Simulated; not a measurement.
# Which axis? Three views of TiClO

TiClO (space group Pmmn, No. 59), with a = 3.174 Å, b = 3.940 Å and c = 7.276 Å. This is the relaxed structure, by LDA.

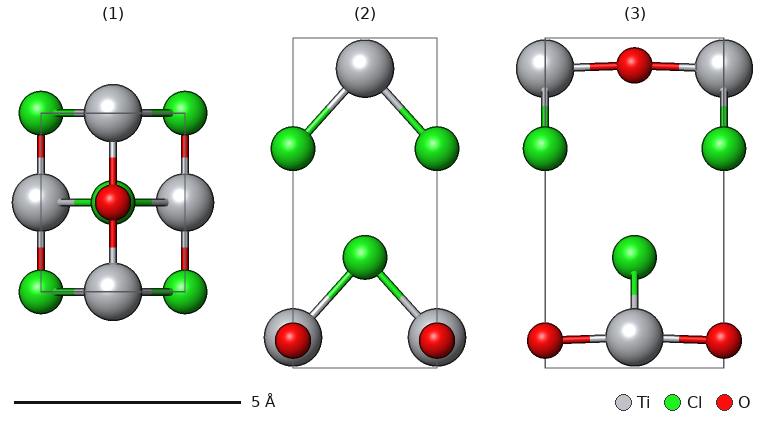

## Questions

1. Panel (1) looks down which axis?
2. Panel (2) looks down which axis?
3. Panel (3) looks down which axis?

## Answers

1. Down c: its outline is spanned by a and b (3.17 by 3.94 Å), which the scale bar confirms.
2. Down b: its outline is spanned by a and c (3.17 by 7.28 Å), which the scale bar confirms.
3. Down a: its outline is spanned by b and c (3.94 by 7.28 Å), which the scale bar confirms.

Atoms that lie behind one another merge in such a view: the 14 balls drawn show at 9 places down a, 9 places down b and 9 places down c.

Measured cost: 59 s on 8 threads of Intel Xeon Platinum 8488C (Sapphire Rapids), shared host (cell relaxation, LDA, TiClO, 6 atoms, k-mesh 14×12×6, cutoff 420 eV).
